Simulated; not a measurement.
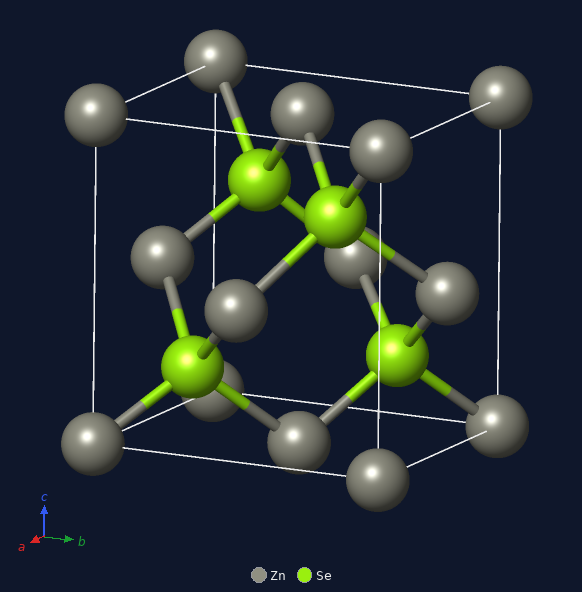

Shown here is a ball-and-stick view of the crystal, taken slightly off an axis. One unit cell is framed, with atoms on its boundary repeated.

ZnSe, a = 5.77 Å, b = 5.14 Å, c = 5.60 Å, α = 93.45°, β = 91.66°, γ = 89.74°.

Results below were computed with DFT r2SCAN, scalar-relativistic, plane waves, PAW; the settings were 500 eV cutoff, k-grid 6×6×6, Gaussian smearing of 0.05 eV, no spin polarisation.

Question: What is the electronic character?

Answer: A semiconductor at this level, with a gap of 1.89 eV on the k-mesh (the true edges may lie between mesh points, so the gap can be somewhat smaller).

Question: Which way would the volume go on relaxing?

Answer: The computed pressure is 8.7 GPa (compressed: it would expand). The stress isn't hydrostatic: its largest component is 10.4 GPa.

The structure comes from a structure as deposited in the Crystallography Open Database. The cell was then strained or its atoms displaced on purpose. A calculation with the program used it as input.

At this level of theory the run's own cell isn't at rest (compressed, at 9 GPa and forces up to 2.0 eV/Å), so its distances can differ from those at equilibrium, the more so the softer the solid.

Timing: the r2SCAN single point behind this (8 atoms in its input) took 1.8 min of wall time on one thread of Intel Xeon 6975P-C (Granite Rapids), with a peak memory of 1.4 GiB. Launch command: `dft run input.yaml --threads 1 --pin off --max-ram 2560MiB --backend cpu --events-out ev --progress --plain --runs-dir out`. The host was shared, so the time is rough. The program was a development build.
